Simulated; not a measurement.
# Cu₂O: one crystal, several gaps

Cuprite (Cu₂O) (space group Pn3̄m, No. 224), a = 4.260 Å. Every run used the same cell, in the unnamed code. The cell is the measured one.

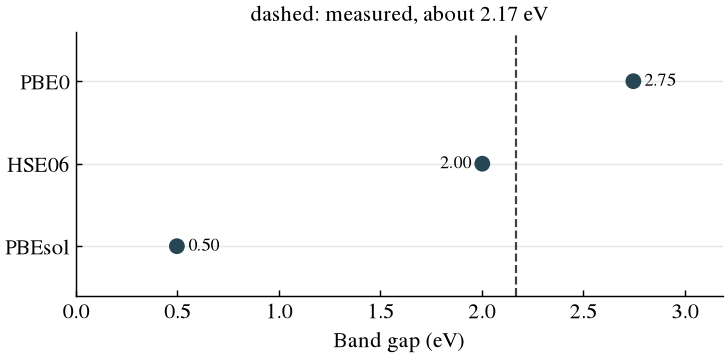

PBEsol gives the smallest gap, 0.50 eV, and PBE0 the largest, 2.75 eV. Beside the measured gap of about 2.17 eV, PBEsol lies 77 % too low and PBE0 27 % too high.

Values given without a source come from calculations.

Measured cost of this study's runs, whether or not they are used above (unnamed code, PBEsol, Cu2O, 6 atoms, cutoff 420 eV), all on 1 × NVIDIA GB200 with 16 threads of Arm Neoverse V2, shared host:

| run | k-mesh | dense mesh | wall time |
| --- | --- | --- | --- |
| SCF | 4×4×4 | – | 1.4 s |
| SCF | 8×8×8 | – | 1.6 s |
| SCF, dense-mesh levels and bands, from a saved state | 8×8×8 | 10×10×10 | 1.6 s |
| SCF and states at listed k-points, from a saved state | 8×8×8 | – | 2.9 s |
